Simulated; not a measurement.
# Single-point calculation of CH3SSi2 (charge −1)

System: CH3SSi2, charge −1.
Method: RKS PBE-D4/def2-TZVPPD.

The geometry comes from this level: PBE0-D4/def2-TZVPD.

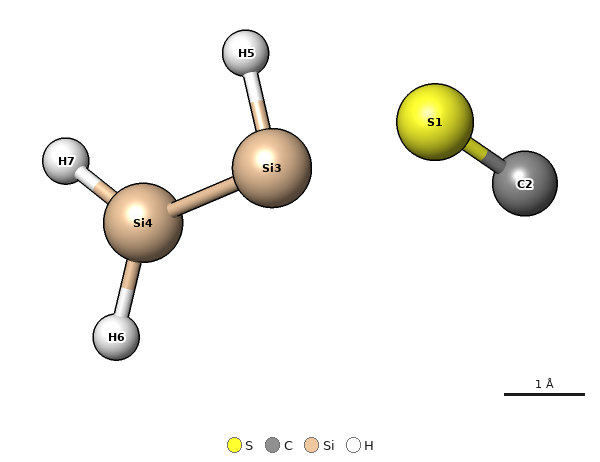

Figure 1. The structure (ball-and-stick view, seen at a tilt; atoms are numbered from 1 in the order of the input). Bond lengths as drawn: C–S 1.53 Å, H–Si 1.50 to 1.54 Å and Si–Si 2.19 Å.

Input
```yaml
crystal:
  periodic: [false, false, false]
  atoms:
    - {symbol: S, position_ang: [0.376099, -2.373281, 0.610856]}
    - {symbol: C, position_ang: [-0.200518, -3.238640, 1.734438]}
    - {symbol: Si, position_ang: [1.372333, 0.598922, 0.348344]}
    - {symbol: Si, position_ang: [-0.524129, 1.427891, -0.374671]}
    - {symbol: H, position_ang: [1.635480, 0.030711, -1.057191]}
    - {symbol: H, position_ang: [-1.514597, 2.164477, 0.483219]}
    - {symbol: H, position_ang: [-1.144669, 1.389911, -1.744995]}
basis:
  gaussian: {orbitals: "def2-TZVPPD.json"}
total_charge: -1
hamiltonian: {xc: pbe, dispersion: d4}
```

Launched with:
```bash
dft run in.yaml --threads 2 --pin off --events-out ev --progress --plain --max-ram 4352MiB
```

The program's output
```
Functional definition: PBE
  name "PBE"
  cite "Perdew, Burke & Ernzerhof, Phys. Rev. Lett. 77, 3865 (1996) doi:10.1103/PhysRevLett.77.3865"
  parent pbe
  parameter kappa = 0.804
  parameter beta = 0.06672455060314922
  exchange = pbe_x(kappa = kappa, mu = beta*pi^2/3)
  correlation = pbe_c(beta = beta)
1279 factors; their error is unknown
mean field evaluation 1: about -27651.9614 eV, gradient 5.7e1 eV
mean field evaluation 2: about -27604.9513 eV, gradient 1.3e2 eV
mean field evaluation 4: about -27657.5899 eV, gradient 2.8e1 eV
mean field evaluation 8: about -27660.9798 eV, gradient 7.6e-1 eV
mean field evaluation 16: about -27660.9498 eV, gradient 7.0e-4 eV
mean field -27660.94983206 eV, -1016.5211570630 hartree, gradient 4.4e-5 eV, S^2 0.000000; 2 other end points of the search recorded, 0 dependent functions left out
reference -27660.94989350 eV, -1016.5211593208 hartree; 27, 27 occupied and 208, 208 virtual orbitals, 1279 factors
Total energy: -27661.18094947 eV, -1016.5296504713 hartree
```

Key numbers

```json
{"quantity": "outcome", "value": "converged"}
{"quantity": "total energy", "value": "−27661.1809 eV"}
{"quantity": "mean-field energy", "value": "−27660.9499 eV"}
{"quantity": "dispersion energy", "value": "−0.2311 eV"}
{"quantity": "SCF solution under orbital rotations", "value": "stable"}
{"quantity": "hardware", "value": "2 threads of Arm Neoverse V1, 23 GiB of memory available, shared host"}
{"quantity": "wall time", "value": "6 s (CPU time 11 s)"}
{"quantity": "peak memory", "value": "0.34 GiB"}
```
